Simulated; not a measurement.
# Bands of SnPd₃ along high-symmetry lines

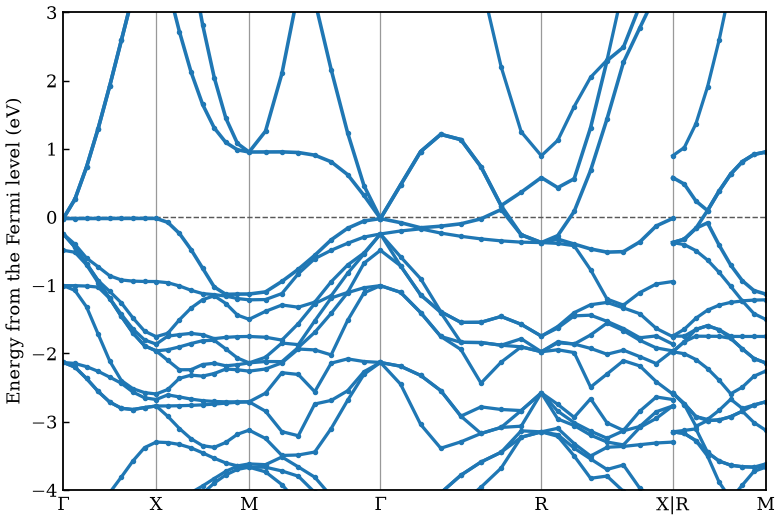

SnPd₃ (space group Pm3̄m, No. 221); a = 3.967 Å. These bands were taken from an LDA calculation by the program (a plane-wave cutoff of 420 eV and 8 × 8 × 8 k-points). Dots are the computed points. Zero is the Fermi level.

There is no gap: three bands pass through the Fermi level on the path. The lowest of them runs from −1.13 eV between M and X (about 25 % of the way from M) to 0.11 eV between R and Γ (about 25 % of the way from R). Another, higher up, runs from −0.38 eV at R to 4.01 eV at X. The run leaves out spin–orbit coupling, which for Sn splits and shifts bands noticeably.

The run (SCF, states at listed k-points, bands and DOS, LDA, SnPd3, 4 atoms, k-mesh 8×8×8, cutoff 420 eV, dense mesh 12×12×12) took 6.2 s on 4 threads of Arm Neoverse V2, shared host.
